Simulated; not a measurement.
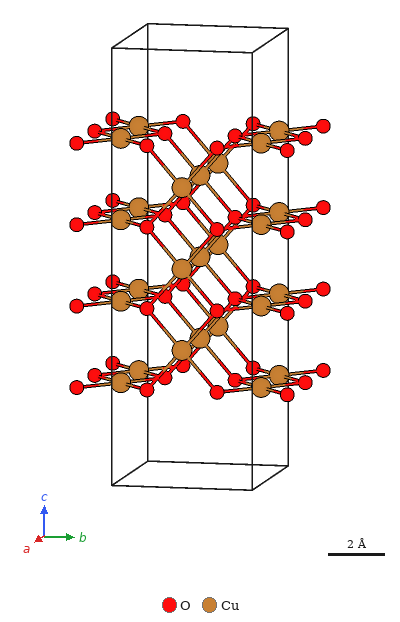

The input geometry (ball-and-stick view of the 2 × 1 repeat of the cell, with the vacuum cut short, seen slightly off an axis; bonded neighbours outside the cell are drawn too). An atom can appear more than once, as a periodic image. Near neighbours in the periodic cell (some may lie outside the picture): O has 3 Cu at 1.96 Å; Cu has 4 O at 1.96 Å; O has 4 Cu at 1.96 Å.

Run report: Cu₇O₈, geometry relaxation (part 1 of 3)

- system: Cu₇O₈ (slab, 15 atoms in the cell)
- method: DFT PBE, scalar-relativistic, plane waves, PAW, no spin polarisation

The structure derives from a Materials Project entry. It belongs to a series of runs on one base structure; here: (1 0 0) slab, atoms relaxed.

## Input
```yaml
crystal:
  lattice:
    - [2.9485755929, 0.0, 0.0]
    - [0.0035491403, 5.1515688793, 0.0]
    - [0.0, 0.0, 23.8470002778]
  atoms:
    - { symbol: O, position: [0.997113967, 0.2496148086, 0.3145049655] }
    - { symbol: Cu, position: [0.4973621861, 0.9996146814, 0.3145351227] }
    - { symbol: O, position: [0.9976104052, 0.7496145541, 0.3145652799] }
    - { symbol: Cu, position: [0.9960432792, 0.4994220221, 0.3763567485] }
    - { symbol: O, position: [0.9944761531, 0.24922949, 0.438148217] }
    - { symbol: Cu, position: [0.4947243722, 0.9992293627, 0.4381783742] }
    - { symbol: O, position: [0.9949725913, 0.7492292355, 0.4382085314] }
    - { symbol: Cu, position: [0.9934054653, 0.4990367034, 0.5] }
    - { symbol: O, position: [0.9918383393, 0.2488441714, 0.5617914686] }
    - { symbol: Cu, position: [0.4920865584, 0.9988440441, 0.5618216258] }
    - { symbol: O, position: [0.9923347774, 0.7488439168, 0.561851783] }
    - { symbol: Cu, position: [0.9907676514, 0.4986513848, 0.6236432515] }
    - { symbol: O, position: [0.9892005254, 0.2484588527, 0.6854347201] }
    - { symbol: Cu, position: [0.4894487445, 0.9984587255, 0.6854648773] }
    - { symbol: O, position: [0.9896969636, 0.7484585982, 0.6854950345] }
basis:
  ecutwfc: 420
kpoints:
  mp_grid: { grid: [12, 7, 1] }
hamiltonian:
  xc: pbe
scf:
  occupations: { method: gaussian, width: 0.1 }
output:
  forces: true
  eigenvalues: true
  write_density: true
  write_potential: true
  elf: true
  volumetric_format: npy
relax:
  adjacent_minimum: "off"
  f_tol: 0.02
  max_steps: 60
efield:
  axis: 3
  dipole_correction: true
  ramp_width: 0.04
```

Launched with:
```bash
dft run input.yaml --threads 2 --pin off --max-ram 5120MiB --backend cpu --events-out ev --progress --plain --runs-dir out
```

## What the program printed
```
Engine: dft, x86_64-unknown-linux-gnu
Pseudopotentials: kind: paw
Pseudopotential: O, paw, valence charge 6, recommended cutoff 420 eV (normal), O.paw
Pseudopotential: Cu, paw, valence charge 19, recommended cutoff 420 eV (normal), Cu.paw
Functional definition: PBE
  parameter kappa = 0.804
  parameter beta = 0.06672455060314922
  exchange = pbe_x(kappa = kappa, mu = beta*pi^2/3)
  correlation = pbe_c(beta = beta)
Crystal: 15 atoms, lattice volume = 362.231 Å³
Basis set: ecut = 420 eV, 7027 PW (Γ), exchange–correlation on 40×72×320 points (8 copies of the dense FFT grid, shifted against one another)
Bands: 109, of which v1, the nominal top of the filled ones, is band 91 counted from 1 (90 counted from 0)
Symmetry: 1 space group operations
k-points: 43 of 84 (time reversal used)
Non-local potential: O, projectors of the file, l = 0: 2, l = 1: 2, l = 2: 1
Non-local potential: Cu, projectors of the file, l = 0: 3, l = 1: 2, l = 2: 3, l = 3: 1
PAW form: soft (Blöchl's): semilocal exchange-correlation on the pseudo side does not see the compensation charge
PAW one-centre angular grid: O, 110 points (default); XC on 64 Gauss nodes
PAW one-centre angular grid: Cu, 590 points (default); XC on 64 Gauss nodes
Initial density: superposition of atomic densities (neutral atoms: chi_scale 0, normalization atom), corrected by the library's trained network
Initial wavefunctions: pseudopotential atomic-orbital guess
Functional: x = pbe(κ = 0.804, μ = 0.2195149727645171), c = pbe(β = 0.06672455060314922)
SCF iter   1: F=—  HF=-50903.210968 eV  |F-HF|=—  |Δ(HF+E_count)|=         —  Δρ=5.80e-3  dr2=1.75e-1  ethr=1.77e-3  p=0.000 e·Å  D=4.97e-13 V/Å  ΔV_dip=-0.00 eV  dr2_dipole=5.57e-12  V_vac-E_F(+/−)=6.42/6.42 eV  ⟨swp⟩=6.6  Hψ=18488  notcnv=0  defer=152
efield: sawtooth ramp at fractional position 0.9800 (placed from the atoms, in the widest stretch of the axis that holds none; the zero of the levels goes with the place), width 0.0400; the density the first Hamiltonian is built on has a dipole p = 0.000 e·Å; the dipole correction subtracts the counter field D = 4.97e-13 V/Å, which shifts the + side's vacuum level by -0.00 eV against the − side's; the planar-averaged density in the ramp window peaks in size at 5.0e-5 e/Å³
preconditioner: auto → LDOS  [metal: Δε(μ)=0.000 eV  Ē_g=10.334 eV  σ=0.100 eV  W_gap=0.00  n_scr=66 (ndim 8)  ℏωp=21.8 eV  f_vac=0.527  D(μ)=9.42/eV (n_scr^D=48)  β→1.0]
SCF iter   2: F=—  HF=-50903.210499 eV  |F-HF|=—  |Δ(HF+E_count)|=   4.69e-4  Δρ=2.21e-3  dr2=1.51e-2  ethr=9.67e-5  p=0.000 e·Å  D=9.97e-7 V/Å  ΔV_dip=-0.00 eV  dr2_dipole=1.04e-9  V_vac-E_F(+/−)=6.31/6.31 eV  ⟨swp⟩=1.9  Hψ=6656  notcnv=0  defer=354
SCF iter   3: F=—  HF=-50903.213452 eV  |F-HF|=—  |Δ(HF+E_count)|=   2.95e-3  Δρ=1.70e-3  dr2=6.96e-3  ethr=8.35e-6  p=-0.000 e·Å  D=-2.30e-6 V/Å  ΔV_dip=0.00 eV  dr2_dipole=3.97e-8  V_vac-E_F(+/−)=6.31/6.31 eV  ⟨swp⟩=2.0  Hψ=6887  notcnv=0  defer=354
SCF iter   4: F=—  HF=-50903.211929 eV  |F-HF|=—  |Δ(HF+E_count)|=   1.52e-3  Δρ=5.71e-4  dr2=1.01e-3  ethr=3.84e-6  p=-0.000 e·Å  D=-9.71e-7 V/Å  ΔV_dip=0.00 eV  dr2_dipole=1.43e-8  V_vac-E_F(+/−)=6.29/6.29 eV  ⟨swp⟩=2.0  Hψ=6372  notcnv=0  defer=354
SCF iter   5: F=—  HF=-50903.212391 eV  |F-HF|=—  |Δ(HF+E_count)|=   4.62e-4  Δρ=4.43e-4  dr2=5.84e-4  ethr=5.60e-7  p=-0.000 e·Å  D=-1.27e-6 V/Å  ΔV_dip=0.00 eV  dr2_dipole=1.19e-8  V_vac-E_F(+/−)=6.29/6.29 eV  ⟨swp⟩=2.0  Hψ=6145  notcnv=0  defer=354
SCF iter   6: F=—  HF=-50903.212410 eV  |F-HF|=—  |Δ(HF+E_count)|=   1.93e-5  Δρ=1.42e-4  dr2=5.03e-5  ethr=3.23e-7  p=-0.000 e·Å  D=-5.14e-7 V/Å  ΔV_dip=0.00 eV  dr2_dipole=7.12e-9  V_vac-E_F(+/−)=6.29/6.29 eV  ⟨swp⟩=2.0  Hψ=5526  notcnv=0  defer=353
iter 7 did not close the SCF: its close was put off until two iterations running show no level that it waits for move by more than its bar (scf_convergence_deferred on its scf_iter line)
SCF iter   7: F=-50903.212438 eV  HF=-50903.212428 eV  |F-HF|=1.01e-5  |Δ(HF+E_count)|=   1.80e-5  Δρ=5.61e-5  dr2=9.99e-6  ethr=5.52e-9  p=-0.000 e·Å  D=-2.08e-8 V/Å  ΔV_dip=0.00 eV  dr2_dipole=1.73e-10  V_vac-E_F(+/−)=6.29/6.29 eV  ⟨swp⟩=20.8  Hψ=50467  notcnv=0
iter 8 did not close the SCF: its close was put off until two iterations running show no level that it waits for move by more than its bar (scf_convergence_deferred on its scf_iter line)
SCF iter   8: F=-50903.212442 eV  HF=-50903.212442 eV  |F-HF|=6.93e-7  |Δ(HF+E_count)|=   1.44e-5  Δρ=4.05e-5  dr2=5.38e-6  ethr=5.52e-9  p=-0.000 e·Å  D=-8.43e-8 V/Å  ΔV_dip=0.00 eV  dr2_dipole=6.16e-10  V_vac-E_F(+/−)=6.29/6.29 eV  ⟨swp⟩=14.1  Hψ=39287  notcnv=0
iter 9 did not close the SCF: its close was put off until two iterations running show no level that it waits for move by more than its bar (scf_convergence_deferred on its scf_iter line)
SCF iter   9: F=-50903.212446 eV  HF=-50903.212445 eV  |F-HF|=5.14e-7  |Δ(HF+E_count)|=   3.08e-6  Δρ=1.77e-5  dr2=1.02e-6  ethr=2.97e-9  p=0.000 e·Å  D=2.65e-8 V/Å  ΔV_dip=-0.00 eV  dr2_dipole=5.31e-11  V_vac-E_F(+/−)=6.29/6.29 eV  ⟨swp⟩=12.3  Hψ=35378  notcnv=0
SCF iter  10: F=-50903.212447 eV  HF=-50903.212446 eV  |F-HF|=2.22e-7  |Δ(HF+E_count)|=   9.06e-7  Δρ=9.92e-6  dr2=3.65e-7  ethr=5.65e-10  p=0.000 e·Å  D=1.73e-8 V/Å  ΔV_dip=-0.00 eV  dr2_dipole=8.73e-11  V_vac-E_F(+/−)=6.29/6.29 eV  ⟨swp⟩=11.9  Hψ=33952  notcnv=0
SCF 1 converged in 10 iterations: F = -50903.212447 eV  dr2 = 3.65e-7
  greatest PAW one-centre occupation: 1.000 electrons in one spin orbital (limit 2), on the Cu atom at site 9 (counted from 0), in its partial waves of l = 0
relax step   1: F+E_penalty+E_count = -50903.21244661 eV  Δ(F+E_penalty+E_count) = +0.000e0 eV  max|allowed force component| = 1.287e0 eV/Å  Δτ_max = 0.0000 Å  (10 SCF iters, dr2 threshold 1.00e-5 eV, accepted)
Initial density: handed on by an earlier stage of this run
Initial wavefunctions: those handed on with the density
iter 1 solved again at ethr=5.05e-4 eV; its pass at ethr=3.10e-3 eV (dr2=9.14e-1 eV) is discarded
SCF iter   1: F=—  HF=-50903.654161 eV  |F-HF|=—  |Δ(HF+E_count)|=         —  Δρ=2.19e-2  dr2=8.65e-1  ethr=5.05e-4  p=0.000 e·Å  D=1.73e-8 V/Å  ΔV_dip=-0.00 eV  dr2_dipole=9.09e-11  V_vac-E_F(+/−)=6.26/6.26 eV  ⟨swp⟩=1.0  Hψ=15551  notcnv=0  defer=390
efield: sawtooth ramp at fractional position 0.9800 (handed on by an earlier solve), width 0.0400; the density the first Hamiltonian is built on has a dipole p = 0.000 e·Å; the dipole correction subtracts the counter field D = 1.73e-8 V/Å, which shifts the + side's vacuum level by -0.00 eV against the − side's; the planar-averaged density in the ramp window peaks in size at 7.1e-6 e/Å³
preconditioner: auto → LDOS  [metal: Δε(μ)=0.006 eV  Ē_g=10.443 eV  σ=0.100 eV  W_gap=0.03  n_scr=66 (ndim 8)  ℏωp=21.8 eV  f_vac=0.535  D(μ)=9.30/eV (n_scr^D=48)  β→1.0]
SCF iter   2: F=—  HF=-50903.522009 eV  |F-HF|=—  |Δ(HF+E_count)|=   1.32e-1  Δρ=4.87e-3  dr2=9.29e-2  ethr=4.78e-4  p=-0.000 e·Å  D=-7.58e-5 V/Å  ΔV_dip=0.00 eV  dr2_dipole=9.69e-7  V_vac-E_F(+/−)=6.41/6.41 eV  ⟨swp⟩=2.2  Hψ=8299  notcnv=0  defer=390
SCF iter   3: F=—  HF=-50903.527911 eV  |F-HF|=—  |Δ(HF+E_count)|=   5.90e-3  Δρ=6.32e-3  dr2=1.13e-1  ethr=5.14e-5  p=-0.000 e·Å  D=-2.73e-7 V/Å  ΔV_dip=0.00 eV  dr2_dipole=1.33e-6  V_vac-E_F(+/−)=6.21/6.21 eV  ⟨swp⟩=2.0  Hψ=8435  notcnv=0  defer=394
SCF iter   4: F=—  HF=-50903.516356 eV  |F-HF|=—  |Δ(HF+E_count)|=   1.16e-2  Δρ=1.90e-3  dr2=1.40e-2  ethr=5.14e-5  p=-0.000 e·Å  D=-6.65e-6 V/Å  ΔV_dip=0.00 eV  dr2_dipole=1.60e-6  V_vac-E_F(+/−)=6.27/6.27 eV  ⟨swp⟩=2.0  Hψ=6439  notcnv=0  defer=395
SCF iter   5: F=—  HF=-50903.517225 eV  |F-HF|=—  |Δ(HF+E_count)|=   8.70e-4  Δρ=1.22e-3  dr2=4.02e-3  ethr=7.75e-6  p=-0.000 e·Å  D=-1.04e-6 V/Å  ΔV_dip=0.00 eV  dr2_dipole=5.56e-9  V_vac-E_F(+/−)=6.28/6.28 eV  ⟨swp⟩=2.1  Hψ=6418  notcnv=0  defer=395
SCF iter   6: F=—  HF=-50903.517437 eV  |F-HF|=—  |Δ(HF+E_count)|=   2.12e-4  Δρ=9.29e-4  dr2=2.64e-3  ethr=2.22e-6  p=-0.000 e·Å  D=-3.30e-6 V/Å  ΔV_dip=0.00 eV  dr2_dipole=3.11e-9  V_vac-E_F(+/−)=6.28/6.28 eV  ⟨swp⟩=2.0  Hψ=5800  notcnv=0  defer=395
SCF iter   7: F=—  HF=-50903.517319 eV  |F-HF|=—  |Δ(HF+E_count)|=   1.18e-4  Δρ=2.10e-4  dr2=1.39e-4  ethr=1.46e-6  p=-0.000 e·Å  D=-6.83e-8 V/Å  ΔV_dip=0.00 eV  dr2_dipole=1.89e-8  V_vac-E_F(+/−)=6.29/6.29 eV  ⟨swp⟩=1.3  Hψ=4399  notcnv=0  defer=395
SCF iter   8: F=—  HF=-50903.517319 eV  |F-HF|=—  |Δ(HF+E_count)|=   7.01e-7  Δρ=1.01e-4  dr2=2.89e-5  ethr=5.52e-8  p=0.000 e·Å  D=1.13e-7 V/Å  ΔV_dip=-0.00 eV  dr2_dipole=3.84e-9  V_vac-E_F(+/−)=6.29/6.29 eV  ⟨swp⟩=19.4  Hψ=47492  notcnv=0
SCF iter   9: F=-50903.517320 eV  HF=-50903.517322 eV  |F-HF|=2.26e-6  |Δ(HF+E_count)|=   3.02e-6  Δρ=3.23e-5  dr2=5.95e-6  ethr=1.60e-8  p=0.000 e·Å  D=6.52e-8 V/Å  ΔV_dip=-0.00 eV  dr2_dipole=5.20e-12  V_vac-E_F(+/−)=6.29/6.29 eV  ⟨swp⟩=15.4  Hψ=44832  notcnv=0
SCF 2 converged in 9 iterations: F = -50903.517320 eV  dr2 = 5.95e-6
  greatest PAW one-centre occupation: 1.000 electrons in one spin orbital (limit 2), on the Cu atom at site 5 (counted from 0), in its partial waves of l = 0
relax step   2: F+E_penalty+E_count = -50903.51731956 eV  Δ(F+E_penalty+E_count) = -3.049e-1 eV  max|allowed force component| = 8.824e-1 eV/Å  Δτ_max = 0.1064 Å  (9 SCF iters, dr2 threshold 1.00e-4 eV, accepted)
iter 1 solved again at ethr=2.30e-4 eV; its pass at ethr=3.10e-3 eV (dr2=4.17e-1 eV) is discarded
SCF iter   1: F=—  HF=-50903.725304 eV  |F-HF|=—  |Δ(HF+E_count)|=         —  Δρ=1.65e-2  dr2=4.11e-1  ethr=2.30e-4  p=0.000 e·Å  D=6.52e-8 V/Å  ΔV_dip=-0.00 eV  dr2_dipole=2.56e-12  V_vac-E_F(+/−)=6.29/6.29 eV  ⟨swp⟩=1.0  Hψ=15358  notcnv=0  defer=398
efield: sawtooth ramp at fractional position 0.9800 (handed on by an earlier solve), width 0.0400; the density the first Hamiltonian is built on has a dipole p = 0.000 e·Å; the dipole correction subtracts the counter field D = 6.52e-8 V/Å, which shifts the + side's vacuum level by -0.00 eV against the − side's; the planar-averaged density in the ramp window peaks in size at 1.9e-5 e/Å³
preconditioner: auto → LDOS  [metal: Δε(μ)=0.006 eV  Ē_g=10.541 eV  σ=0.100 eV  W_gap=0.03  n_scr=66 (ndim 8)  ℏωp=21.8 eV  f_vac=0.542  D(μ)=10.31/eV (n_scr^D=56)  β→1.0]
SCF iter   2: F=—  HF=-50903.637531 eV  |F-HF|=—  |Δ(HF+E_count)|=   8.78e-2  Δρ=5.24e-3  dr2=9.63e-2  ethr=2.27e-4  p=-0.000 e·Å  D=-2.29e-5 V/Å  ΔV_dip=0.00 eV  dr2_dipole=2.44e-7  V_vac-E_F(+/−)=6.28/6.28 eV  ⟨swp⟩=2.1  Hψ=8257  notcnv=0  defer=398
SCF iter   3: F=—  HF=-50903.637877 eV  |F-HF|=—  |Δ(HF+E_count)|=   3.47e-4  Δρ=4.46e-3  dr2=5.70e-2  ethr=5.32e-5  p=-0.000 e·Å  D=-1.32e-5 V/Å  ΔV_dip=0.00 eV  dr2_dipole=3.95e-8  V_vac-E_F(+/−)=6.18/6.18 eV  ⟨swp⟩=2.0  Hψ=6946  notcnv=0  defer=398
SCF iter   4: F=—  HF=-50903.634601 eV  |F-HF|=—  |Δ(HF+E_count)|=   3.28e-3  Δρ=2.22e-3  dr2=1.24e-2  ethr=3.15e-5  p=0.000 e·Å  D=2.24e-6 V/Å  ΔV_dip=-0.00 eV  dr2_dipole=3.44e-7  V_vac-E_F(+/−)=6.21/6.21 eV  ⟨swp⟩=2.1  Hψ=6217  notcnv=0  defer=398
SCF iter   5: F=—  HF=-50903.635322 eV  |F-HF|=—  |Δ(HF+E_count)|=   7.21e-4  Δρ=9.23e-4  dr2=2.48e-3  ethr=6.86e-6  p=0.000 e·Å  D=2.07e-6 V/Å  ΔV_dip=-0.00 eV  dr2_dipole=4.34e-7  V_vac-E_F(+/−)=6.22/6.22 eV  ⟨swp⟩=2.2  Hψ=6794  notcnv=0  defer=410
SCF iter   6: F=—  HF=-50903.635974 eV  |F-HF|=—  |Δ(HF+E_count)|=   6.53e-4  Δρ=6.03e-4  dr2=1.10e-3  ethr=1.37e-6  p=-0.000 e·Å  D=-1.65e-6 V/Å  ΔV_dip=0.00 eV  dr2_dipole=3.39e-7  V_vac-E_F(+/−)=6.22/6.22 eV  ⟨swp⟩=2.3  Hψ=6321  notcnv=0  defer=410
SCF iter   7: F=—  HF=-50903.635920 eV  |F-HF|=—  |Δ(HF+E_count)|=   5.47e-5  Δρ=2.21e-4  dr2=1.44e-4  ethr=6.07e-7  p=0.000 e·Å  D=1.95e-6 V/Å  ΔV_dip=-0.00 eV  dr2_dipole=2.94e-9  V_vac-E_F(+/−)=6.22/6.22 eV  ⟨swp⟩=1.4  Hψ=4446  notcnv=0  defer=410
SCF iter   8: F=-50903.635916 eV  HF=-50903.635934 eV  |F-HF|=1.86e-5  |Δ(HF+E_count)|=   1.49e-5  Δρ=9.29e-5  dr2=3.48e-5  ethr=2.69e-8  p=0.000 e·Å  D=9.19e-8 V/Å  ΔV_dip=-0.00 eV  dr2_dipole=3.59e-8  V_vac-E_F(+/−)=6.23/6.23 eV  ⟨swp⟩=20.1  Hψ=45084  notcnv=0
SCF 3 converged in 8 iterations: F = -50903.635916 eV  dr2 = 3.48e-5
```

Timing: the PBE relaxation behind this (15 atoms in its input) took 5.1 min of wall time on 2 threads of Intel Xeon 6975P-C (Granite Rapids), with a peak memory of 1.5 GiB. The host was shared, so the time is rough. The program was a development build.
